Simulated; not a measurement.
## GaN: single-point calculation

- system: GaN (I-4m2, 4 atoms in the cell)
- method: DFT PBE, scalar-relativistic, plane waves, PAW, PAW set soft_1, no spin polarisation

The structure derives from a Materials Project entry.

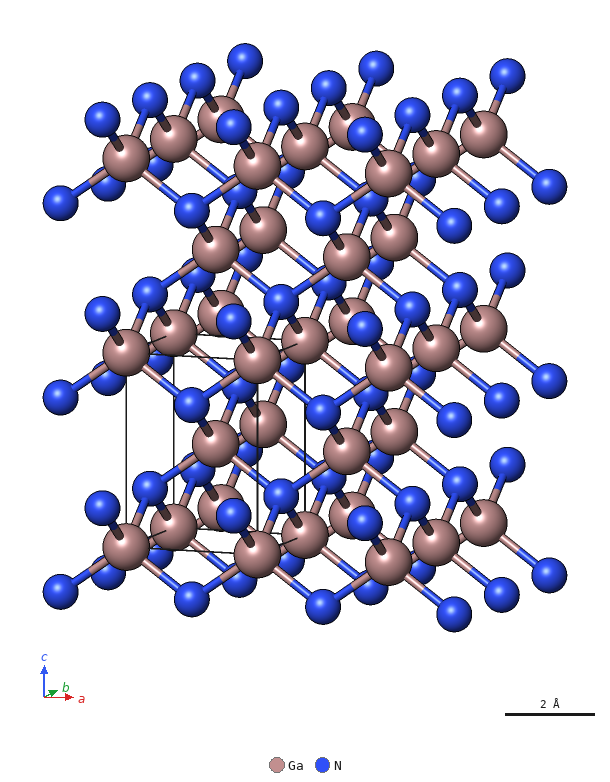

Fig. 1: The input geometry (ball-and-stick view of the cell of the calculation, repeated 2 × 2 × 2, seen slightly off an axis; bonded neighbours outside the cell are drawn too). Near neighbours in the crystal (not all of them lie inside the picture): Ga has 4 N at 1.93 Å; N has 4 Ga at 1.93 Å.

**Input**
```yaml
crystal:
  lattice:
    - [0.0, -2.2743528144, -2.2136275943]
    - [0.0, 2.2743528144, -2.2136275943]
    - [4.4272551885, 0.0, 0.0]
  atoms:
    - { symbol: Ga, position: [0.5, 0.5, 0.5] }
    - { symbol: Ga, position: [0.0, 0.0, 0.0] }
    - { symbol: "N", position: [0.0, 0.5, 0.25] }
    - { symbol: "N", position: [0.5, 0.0, 0.75] }
basis:
  ecutwfc: 520.0
kpoints:
  mp_grid: { grid: [8, 8, 6] }
hamiltonian:
  xc: pbe
  pseudopotentials: { kind: paw, paw: { folder: soft_1 } }
scf:
  occupations: { method: gaussian, width: 0.05 }
output:
  forces: true
  stress: true
  eigenvalues: true
  write_density: true
  write_potential: true
  elf: true
  volumetric_format: npy
```

Command:
```bash
dft run input.yaml --threads 1 --pin off --max-ram 2048MiB --backend cpu --events-out ev --progress --plain --runs-dir out
```

**Output**
```
Engine: dft, aarch64-unknown-linux-gnu
Pseudopotentials: kind: paw
Pseudopotential: Ga, paw, valence charge 13, recommended cutoff 420 eV (normal), [file]
Pseudopotential: N, paw, valence charge 5, recommended cutoff 420 eV (normal), [file]
Functional definition: PBE
  parameter kappa = 0.804
  parameter beta = 0.06672455060314922
  exchange = pbe_x(kappa = kappa, mu = beta*pi^2/3)
  correlation = pbe_c(beta = beta)
Crystal: 4 atoms, lattice volume = 44.579 Å³
Basis set: ecut = 520 eV, 1189 PW (Γ), exchange–correlation on 48×48×72 points (8 copies of the dense FFT grid, shifted against one another)
Bands: 22, of which v1, the nominal top of the filled ones, is band 18 counted from 1 (17 counted from 0)
Symmetry: 8 space group operations
Space group: I-4m2 (ITA 119), of the structure as read, at distance tolerance 3.5e-5 Å
k-points: 84 of 384 (time reversal used)
Non-local potential: Ga, projectors of the file, l = 0: 2, l = 1: 2, l = 2: 3, l = 3: 1
Non-local potential: N, projectors of the file, l = 0: 2, l = 1: 2, l = 2: 1
PAW form: soft (Blöchl's): semilocal exchange-correlation on the pseudo side does not see the compensation charge
PAW one-centre angular grid: Ga, 590 points (default); XC on 64 Gauss nodes
PAW one-centre angular grid: N, 110 points (default); XC on 64 Gauss nodes
Initial density: superposition of atomic densities (chi_scale 0.1, normalization cell, long waves kept (reshape's long-wave potential 0.00 eV rms))
Initial wavefunctions: pseudopotential atomic-orbital guess
Functional: x = pbe(κ = 0.804, μ = 0.2195149727645171), c = pbe(β = 0.06672455060314922)
SCF iter   1: F=—  HF=-8337.179964 eV  |F-HF|=—  |Δ(HF+E_count)|=         —  Δρ=1.16e-1  dr2=5.26e0  ethr=3.10e-3  ⟨swp⟩=4.5  Hψ=7279  notcnv=0
preconditioner: auto → none  [insulator: Δε(μ)=2.715 eV  Ē_g=16.993 eV  σ=0.050 eV  W_gap=1.00  n_scr=14 (ndim 8)  ℏωp=33.4 eV  f_vac=0.000  D(μ)=0.00/eV (n_scr^D=0)  ε∞_Penn≈4.9]
SCF iter   2: F=—  HF=-8335.807973 eV  |F-HF|=—  |Δ(HF+E_count)|=    1.37e0  Δρ=3.89e-2  dr2=3.84e-1  ethr=3.10e-3  ⟨swp⟩=2.2  Hψ=4372  notcnv=0
SCF iter   3: F=—  HF=-8335.749916 eV  |F-HF|=—  |Δ(HF+E_count)|=   5.81e-2  Δρ=1.25e-2  dr2=2.62e-2  ethr=1.07e-3  ⟨swp⟩=2.1  Hψ=2689  notcnv=0
SCF iter   4: F=—  HF=-8335.751387 eV  |F-HF|=—  |Δ(HF+E_count)|=   1.47e-3  Δρ=3.04e-3  dr2=2.79e-3  ethr=7.27e-5  ⟨swp⟩=2.0  Hψ=3667  notcnv=0
SCF iter   5: F=—  HF=-8335.748126 eV  |F-HF|=—  |Δ(HF+E_count)|=   3.26e-3  Δρ=3.06e-4  dr2=1.56e-5  ethr=7.75e-6  ⟨swp⟩=2.0  Hψ=3692  notcnv=0
SCF iter   6: F=—  HF=-8335.748217 eV  |F-HF|=—  |Δ(HF+E_count)|=   9.13e-5  Δρ=2.17e-5  dr2=1.24e-7  ethr=4.34e-8  ⟨swp⟩=2.2  Hψ=3217  notcnv=0
SCF iter   7: F=-8335.748217 eV  HF=-8335.748217 eV  |F-HF|=1.49e-9  |Δ(HF+E_count)|=   5.41e-8  Δρ=1.93e-6  dr2=7.26e-10  ethr=2.78e-10  ⟨swp⟩=8.8  Hψ=13600  notcnv=0
SCF 1 converged in 7 iterations: F = -8335.748217 eV  dr2 = 7.26e-10
  greatest PAW one-centre occupation: 0.995 electrons in one spin orbital (limit 2), on the Ga atom at site 1 (counted from 0), in its partial waves of l = 2
```

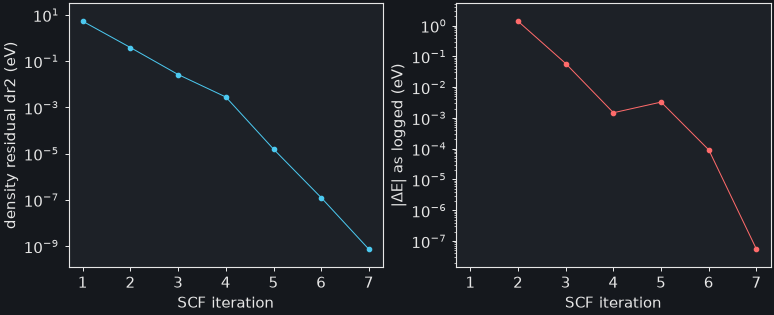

Fig. 2: Convergence of the self-consistent field: density residual dr2 and size of the energy change against the SCF iteration. The residual falls at every step.

```
SCF converged after 7 iterations
Free energy (F): -8335.748217 eV
Harris-Foulkes:  -8335.748217 eV  (|F-HF|=1.49e-9)
Internal energy: -8335.748217 eV  (E = F + TS)
E sigma→0 (E₀):  -8335.748217 eV
Fermi energy:    11.011550 eV
--- Per-component energies (eV) ---
  E_band       = 1.272428
  E_kinetic    = 483.546072
  E_local      = -2786.914194  (includes V_loc(G=0)·N_el)
  E_nonlocal   = -108.588088
  E_hartree    = 1774.709177
  E_xc         = -245.393971
  E_vxc        = -262.888818  (∫ρ·V_xc dr)
  E_paw        = -4249.835094  (= ΣΔE_a)
  E_vpaw       = -873.300941  (= ΣTr[D̂ρ^β])
  E_aug_tail   = -0.000035  (compensation charges beyond the density's cutoff)
  E_ewald      = -3203.272084
  E_smearing   = -0.000000  (= −TS)
  E_closure    = -0.000000  (closes the sum)
  Σ components = -8335.748217   (vs F -8335.748217, Δ=0.00e0)
--- Forces (eV/Å), atoms counted from 1 ---
  atom   1  Ga     0.00000000     0.00000000    -0.00000000
  atom   2  Ga     0.00000000     0.00000000    -0.00000000
  atom   3  N      0.00000000     0.00000000    -0.00000000
  atom   4  N      0.00000000     0.00000000    -0.00000000
  max |Σ_I F_I| component: 2.78e-17 eV/Å
--- Stress (GPa, compression-positive) ---
       11.556591      -0.000000       0.000000
       -0.000000       8.155408       0.000000
        0.000000       0.000000      11.564062
  P = ⅓ Tr σ = 10.4254 GPa (104.254 kbar)
--- Band table (eV; the first three rows and the last of 84) ---
  k-point 0: bands = ["-6.1141", "-4.9492", "-3.4903", "-3.4595", "-3.4595", "-3.3916", "-3.1542", "-3.1373", "-3.1285", "-3.1262", "-3.0422", "-1.3865", "3.9170", "7.1800", "7.1917", "9.9562", "10.0897", "10.0898", "11.9324", "13.3489", "16.7249", "20.5133"]
  k-point 1: bands = ["-6.0045", "-4.9818", "-3.4699", "-3.4413", "-3.4374", "-3.3767", "-3.1785", "-3.1633", "-3.1344", "-3.1221", "-3.0480", "-1.7269", "4.3742", "7.3333", "7.3603", "9.2560", "9.7283", "9.8504", "12.7988", "13.6269", "16.8359", "19.8864"]
  k-point 2: bands = ["-5.7143", "-5.1051", "-3.4124", "-3.3895", "-3.3591", "-3.3393", "-3.2435", "-3.2306", "-3.1352", "-3.1051", "-3.0641", "-2.4006", "5.4218", "7.7766", "7.8261", "7.9599", "9.1467", "9.2446", "14.0606", "14.3204", "17.0977", "18.6226"]
  k-point 83: bands = ["-4.9521", "-4.9521", "-3.3128", "-3.3128", "-3.2797", "-3.2797", "-3.1246", "-3.1246", "-3.1133", "-3.1133", "-1.1409", "-1.1409", "4.2138", "4.2138", "6.2462", "6.2462", "6.2796", "6.2796", "16.3885", "16.3885", "18.7071", "18.7071"]
```

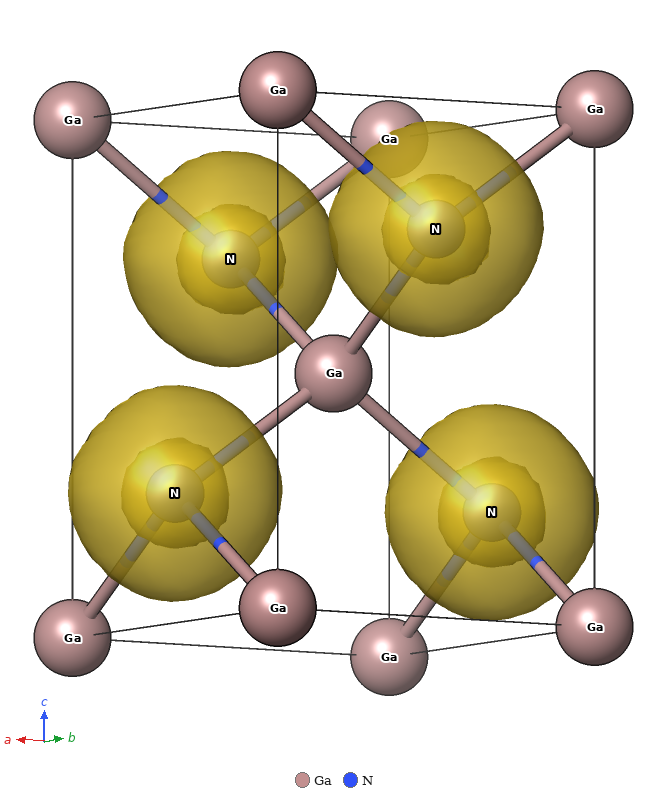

Fig. 3: Isosurface of the electron localisation function at 0.7 (yellow), seen at an oblique angle. Core shells and regions of very low density are left out. Sticks mark near contacts. The outline is the calculation cell. Values along the shortest contacts: Ga–N (1.93 Å): the ELF is about 0.45 at the midpoint. In a PAW calculation such maps are meaningful between the atoms, not at the nuclei.

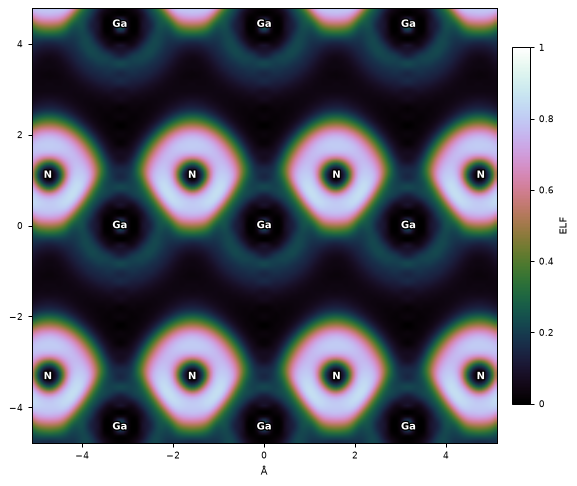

Fig. 4: ELF on the (100) plane of the calculation cell. Ga–N (1.93 Å): the ELF is about 0.45 at the midpoint.

**Results in brief**

```tsv
quantity	value
outcome	converged
space group (tolerance 0.01 Å)	I-4m2 (119)
electrons treated	36
free energy	−8335.7482 eV
Fermi energy	11.012 eV
gap on the k-point mesh	1.84 eV
pressure	10.43 GPa
largest force (length of the vector)	under 0.001 eV/Å
hardware	1 thread of Arm Neoverse N1, 98 GiB of memory available, shared host
wall time	25 s
peak memory	0.38 GiB
```

**Remarks**

The cell is under a pressure of 10.4 GPa at this level, so it is not at its equilibrium volume.
